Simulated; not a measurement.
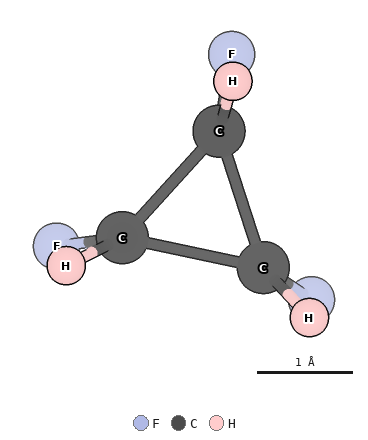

*The input geometry (ball-and-stick view, seen at a tilt).*

Bond lengths as drawn: C–C 1.52 Å, C–F 1.36 Å and C–H 1.11 Å.

# Geometry relaxation, with input and output: C$_{3}$H$_{3}$F$_{3}$

C$_{3}$H$_{3}$F$_{3}$, SMILES FC1C(F)C1F, computed with RKS PBE0-D4/def2-TZVP.

The geometry: PBE-D4/def2-SVP start.

## The program's output
```
Functional definition: PBE0
  name "PBE0"
  cite "Adamo & Barone, J. Chem. Phys. 110, 6158 (1999) doi:10.1063/1.478522"
  cite "Perdew, Burke & Ernzerhof, Phys. Rev. Lett. 77, 3865 (1996) doi:10.1103/PhysRevLett.77.3865"
  parent pbe
  parameter a = 0.25
  parameter kappa = 0.804
  parameter beta = 0.06672455060314922
  exchange = (1 - a)*pbe_x(kappa = kappa, mu = beta*pi^2/3) + a*exact_x
  correlation = pbe_c(beta = beta)
1140 factors; their error is unknown
mean field evaluation 1: about -11298.8989 eV, gradient 3.8e1 eV
mean field evaluation 2: about -11299.4216 eV, gradient 3.5e1 eV
mean field evaluation 4: about -11301.7178 eV, gradient 5.9e-1 eV
mean field evaluation 8: about -11301.7272 eV, gradient 5.7e-2 eV
mean field evaluation 16: about -11301.7272 eV, gradient 4.9e-5 eV
mean field -11301.72723433 eV, -415.3308152756 hartree, gradient 4.9e-5 eV, S^2 0.000000; 0 other end points of the search recorded, 0 dependent functions left out
the calculation of the forces begins
reference -11301.72725681 eV, -415.3308161019 hartree; 24, 24 occupied and 180, 180 virtual orbitals, 1140 factors
relax step   1: F+E_penalty+E_count = -11301.84804150 eV  Δ(F+E_penalty+E_count) = +0.000e0 eV  max|allowed force component| = 6.624e-1 eV/Å  Δτ_max = 0.0000 Å  (27 SCF iters, accepted)
these checks for a lower state are left out or cut short: starts, cluster_reference, orbital_swaps, neighbouring_geometries, increment
1140 factors; their error is unknown
mean field -11301.76236254 eV, -415.3321062136 hartree, gradient 5.7e-6 eV, S^2 0.000000; 0 other end points of the search recorded, 0 dependent functions left out
the calculation of the forces begins
reference -11301.76238489 eV, -415.3321070349 hartree; 24, 24 occupied and 180, 180 virtual orbitals, 1140 factors
relax step   2: F+E_penalty+E_count = -11301.88342892 eV  Δ(F+E_penalty+E_count) = -3.539e-2 eV  max|allowed force component| = 1.846e-1 eV/Å  Δτ_max = 0.0165 Å  (32 SCF iters, accepted)
these checks for a lower state are left out or cut short: starts, cluster_reference, orbital_swaps, neighbouring_geometries, increment
1140 factors; their error is unknown
mean field -11301.76648653 eV, -415.3322577676 hartree, gradient 5.7e-6 eV, S^2 0.000000; 0 other end points of the search recorded, 0 dependent functions left out
the calculation of the forces begins
reference -11301.76650883 eV, -415.3322585872 hartree; 24, 24 occupied and 180, 180 virtual orbitals, 1140 factors
relax step   3: F+E_penalty+E_count = -11301.88771159 eV  Δ(F+E_penalty+E_count) = -4.283e-3 eV  max|allowed force component| = 1.752e-2 eV/Å  Δτ_max = 0.0082 Å  (33 SCF iters, accepted)
these checks for a lower state are left out or cut short: starts, cluster_reference, orbital_swaps, neighbouring_geometries, increment
1140 factors; their error is unknown
mean field evaluation 32: about -11301.7578 eV, gradient 4.4e-4 eV
mean field -11301.76650145 eV, -415.3322583159 hartree, gradient 5.7e-6 eV, S^2 0.000000; 0 other end points of the search recorded, 0 dependent functions left out
the calculation of the forces begins
reference -11301.76652375 eV, -415.3322591355 hartree; 24, 24 occupied and 180, 180 virtual orbitals, 1140 factors
relax step   4: F+E_penalty+E_count = -11301.88772507 eV  Δ(F+E_penalty+E_count) = -1.347e-5 eV  max|allowed force component| = 6.050e-3 eV/Å  Δτ_max = 0.0005 Å  (33 SCF iters, accepted)
these checks for a lower state are left out or cut short: starts, cluster_reference, orbital_swaps, neighbouring_geometries, increment
1140 factors; their error is unknown
mean field -11301.76651639 eV, -415.3322588649 hartree, gradient 5.7e-6 eV, S^2 0.000000; 0 other end points of the search recorded, 0 dependent functions left out
the calculation of the forces begins
reference -11301.76653869 eV, -415.3322596844 hartree; 24, 24 occupied and 180, 180 virtual orbitals, 1140 factors
relax step   5: F+E_penalty+E_count = -11301.88773765 eV  Δ(F+E_penalty+E_count) = -1.259e-5 eV  max|allowed force component| = 7.481e-4 eV/Å  Δτ_max = 0.0018 Å  (33 SCF iters, accepted)
1140 factors; their error is unknown
mean field evaluation 64: about -11301.7665 eV, gradient 5.9e-4 eV
```

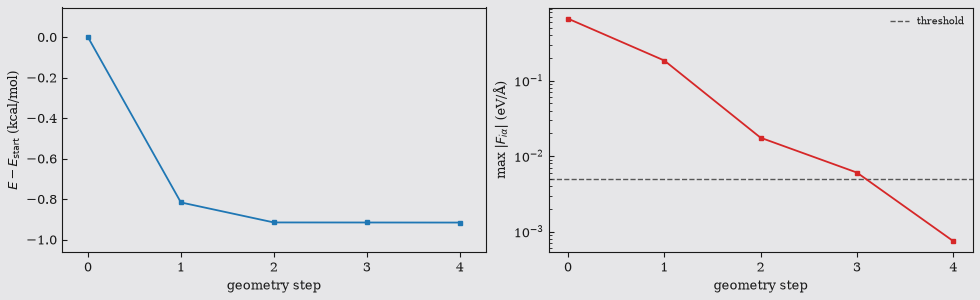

*Progress of the relaxation, step by step (the first geometry is step 0 here and step 1 in the log).*

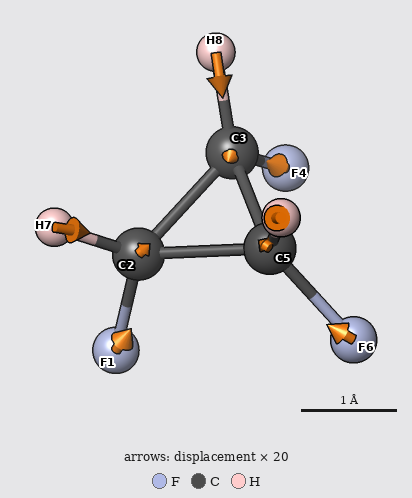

*The starting structure with the displacements as orange arrows, magnified 20 times (ball-and-stick view, seen at a tilt). The two geometries are laid on each other by the best rigid fit.*

The largest moves after the best rigid fit, 0.025 Å, are those of H8 and H9. Largest moves by element: H 0.025 Å, F 0.018 Å, C 0.009 Å. Distances before and after: C2–H7 1.106 → 1.085 Å, C2–C3 1.518 → 1.503 Å, C3–F4 1.358 → 1.348 Å. Over 4 geometry steps the energy falls by 0.92 kcal/mol. The largest force component goes from 0.66 to 0.00075 eV/Å. (Atoms are counted from 1 in the order of the input.)

```
mean field -11301.76651639 eV, -415.3322588649 hartree, gradient 5.7e-6 eV, S^2 0.000000; 1 other end points of the search recorded, 0 dependent functions left out
the calculation of the forces begins
reference -11301.76653869 eV, -415.3322596844 hartree; 24, 24 occupied and 180, 180 virtual orbitals, 1140 factors
Total energy: -11301.88775995 eV, -415.3367144836 hartree
Atom 0 at    -1.302863    -1.371839    -0.175051 Å, force    -0.000420    -0.000238     0.000314 eV/Å
Atom 1 at    -0.547520    -0.336392    -0.591544 Å, force     0.000143    -0.000335     0.000281 eV/Å
Atom 2 at     0.829008    -0.218268     0.001108 Å, force     0.000731     0.000748    -0.000623 eV/Å
Atom 3 at     1.188491    -1.157887     0.897809 Å, force    -0.000412    -0.000323    -0.000027 eV/Å
Atom 4 at    -0.253190     0.738681     0.417208 Å, force     0.000332     0.000153    -0.000247 eV/Å
Atom 5 at    -0.770015     0.574022     1.650879 Å, force    -0.000488    -0.000206     0.000266 eV/Å
Atom 6 at    -0.717170    -0.076129    -1.631074 Å, force     0.000222    -0.000019     0.000001 eV/Å
Atom 7 at     1.656945     0.127384    -0.608976 Å, force    -0.000493     0.000320     0.000104 eV/Å
Atom 8 at    -0.209687     1.777929     0.108642 Å, force     0.000385    -0.000100    -0.000070 eV/Å
Dipole moment:     0.201707     0.472941    -0.562939 e Å
```

## Trajectory as extended XYZ (Å, eV, eV/Å), 5 frames, from step=1 to step=5
```
9
Properties=species:S:1:pos:R:3:forces:R:3 step=1 energy=-11301.84804
F    -1.3132   -1.3870   -0.1748    0.2765   0.3979  -0.1760
C    -0.5539   -0.3422   -0.5943    0.0931   0.1272  -0.0643
C     0.8366   -0.2225    0.0030   -0.0514   0.1176  -0.1084
F     1.1919   -1.1671    0.9119   -0.0981   0.3525  -0.3567
C    -0.2564    0.7438    0.4235    0.0582   0.0226  -0.1452
F    -0.7719    0.5733    1.6684    0.1863   0.0921  -0.4696
H    -0.7234   -0.0715   -1.6530    0.0759  -0.2059   0.6624
H     1.6789    0.1288   -0.6212   -0.5011  -0.2492   0.4191
H    -0.2146    1.8020    0.1055   -0.0394  -0.6547   0.2387
9
Properties=species:S:1:pos:R:3:forces:R:3 step=2 energy=-11301.88343
F    -1.3070   -1.3776   -0.1769    0.1013   0.1406  -0.0559
C    -0.5501   -0.3387   -0.5931    0.0726   0.0601   0.0488
C     0.8326   -0.2194    0.0011   -0.1088   0.0363  -0.0065
F     1.1895   -1.1600    0.9033   -0.0342   0.1230  -0.1245
C    -0.2545    0.7414    0.4192    0.0343  -0.0806  -0.0593
F    -0.7689    0.5744    1.6575    0.0649   0.0294  -0.1671
H    -0.7193   -0.0744   -1.6375    0.0205  -0.0583   0.1846
H     1.6650    0.1260   -0.6127   -0.1413  -0.0676   0.1154
H    -0.2132    1.7857    0.1081   -0.0094  -0.1830   0.0645
9
Properties=species:S:1:pos:R:3:forces:R:3 step=3 energy=-11301.88771
F    -1.3029   -1.3725   -0.1765   -0.0033  -0.0044   0.0053
C    -0.5477   -0.3366   -0.5913    0.0107   0.0090   0.0029
C     0.8292   -0.2181    0.0006   -0.0175  -0.0017   0.0088
F     1.1873   -1.1566    0.8991    0.0046  -0.0040   0.0005
C    -0.2533    0.7389    0.4170    0.0033  -0.0146  -0.0014
F    -0.7678    0.5737    1.6515   -0.0036   0.0005   0.0036
H    -0.7167   -0.0750   -1.6304   -0.0026   0.0004  -0.0095
H     1.6576    0.1257   -0.6094    0.0061   0.0056  -0.0062
H    -0.2116    1.7779    0.1084    0.0024   0.0090  -0.0039
9
Properties=species:S:1:pos:R:3:forces:R:3 step=4 energy=-11301.88773
F    -1.3030   -1.3724   -0.1761   -0.0004  -0.0009   0.0027
C    -0.5477   -0.3366   -0.5913    0.0032   0.0057  -0.0060
C     0.8291   -0.2181    0.0008   -0.0036  -0.0030   0.0052
F     1.1875   -1.1569    0.8988    0.0030  -0.0009  -0.0015
C    -0.2533    0.7387    0.4170    0.0008  -0.0020   0.0015
F    -0.7683    0.5737    1.6515   -0.0019   0.0010   0.0000
H    -0.7167   -0.0752   -1.6306   -0.0015  -0.0020  -0.0005
H     1.6575    0.1262   -0.6094   -0.0007   0.0018  -0.0008
H    -0.2111    1.7780    0.1083    0.0012   0.0003  -0.0005
9
Properties=species:S:1:pos:R:3:forces:R:3 step=5 energy=-11301.88774
F    -1.3029   -1.3718   -0.1751   -0.0004  -0.0002   0.0003
C    -0.5475   -0.3364   -0.5915    0.0001  -0.0003   0.0003
C     0.8290   -0.2183    0.0011    0.0007   0.0007  -0.0006
F     1.1885   -1.1579    0.8978   -0.0004  -0.0003   0.0000
C    -0.2532    0.7387    0.4172    0.0003   0.0002  -0.0002
F    -0.7700    0.5740    1.6509   -0.0005  -0.0002   0.0003
H    -0.7172   -0.0761   -1.6311    0.0002   0.0000   0.0000
H     1.6569    0.1274   -0.6090   -0.0005   0.0003   0.0001
H    -0.2097    1.7779    0.1086    0.0004  -0.0001  -0.0001
```

This output came from the following input.

## The input
```yaml
crystal:
  periodic: [false, false, false]
  atoms:
    - {symbol: F, position_ang: [-1.313177, -1.387001, -0.174769]}
    - {symbol: C, position_ang: [-0.553889, -0.342221, -0.594345]}
    - {symbol: C, position_ang: [0.836591, -0.222500, 0.003046]}
    - {symbol: F, position_ang: [1.191911, -1.167102, 0.911890]}
    - {symbol: C, position_ang: [-0.256431, 0.743834, 0.423477]}
    - {symbol: F, position_ang: [-0.771871, 0.573262, 1.668438]}
    - {symbol: H, position_ang: [-0.723394, -0.071524, -1.652970]}
    - {symbol: H, position_ang: [1.678902, 0.128751, -0.621227]}
    - {symbol: H, position_ang: [-0.214642, 1.802001, 0.105461]}
basis:
  gaussian: {orbitals: def2-TZVP}
hamiltonian: {xc: pbe0, dispersion: d4}
relax: {f_tol: 0.005, max_steps: 150}
```

Command:
```bash
dft run in.yaml --threads 4 --pin off --events-out ev --progress --plain --max-ram 10444MiB
```

## Key numbers

| quantity | value |
| --- | --- |
| outcome | converged |
| total energy | −11301.8878 eV |
| mean-field energy | −11301.7665 eV |
| dispersion energy | −0.1212 eV |
| SCF solution under orbital rotations | stable |
| largest force (length of the vector) at the end | 0.001 eV/Å |
| dipole moment | 3.66 D |
| hardware | 4 threads of Intel Xeon, 15 GiB of memory available, shared host |
| wall time | 15 s (CPU time 53 s) |
| peak memory | 0.48 GiB |
